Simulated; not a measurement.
# Relaxation around In on the Ca site in CaF₂

In on the Ca site in CaF₂, a crystal with space group Fm3̄m: neutral, in a supercell of 81 atoms whose total spin moment was set to 1 μB. The atoms were relaxed with PBEsol.

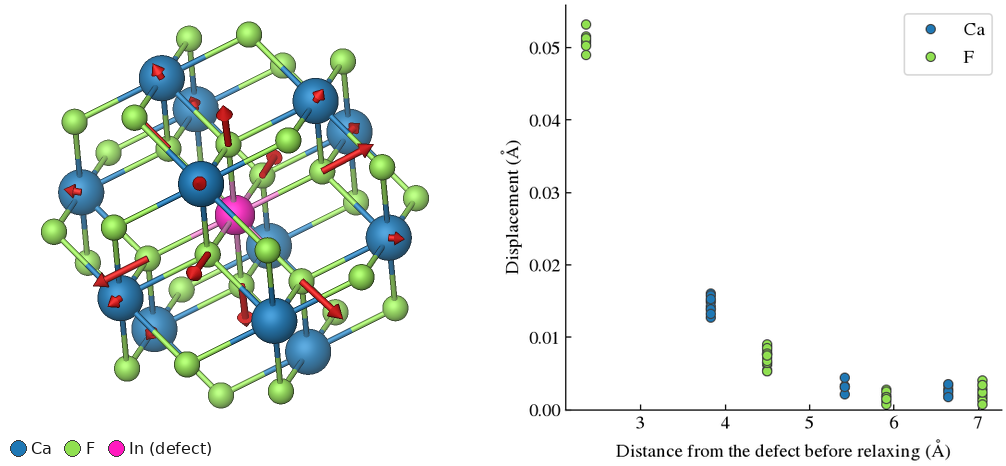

Left: the surroundings of the defect before relaxing, with arrows 28 times as long as the displacements. Right: how far each other atom moves.

The nearest neighbours of the In atom are eight F. Their distance from it grows from 2.35 to 2.40 Å on average. The largest displacement of another atom is 0.05 Å; beyond 5.7 Å, half the shortest distance between a defect and its periodic image, no atom moves by more than 0.01 Å.

The run (relaxation of atoms, PBEsol, spin-polarised, Ca26InF54, 81 atoms, k-mesh 1×1×1, cutoff 420 eV) took 3.3 min on 4 threads of Arm Neoverse V1, shared host.
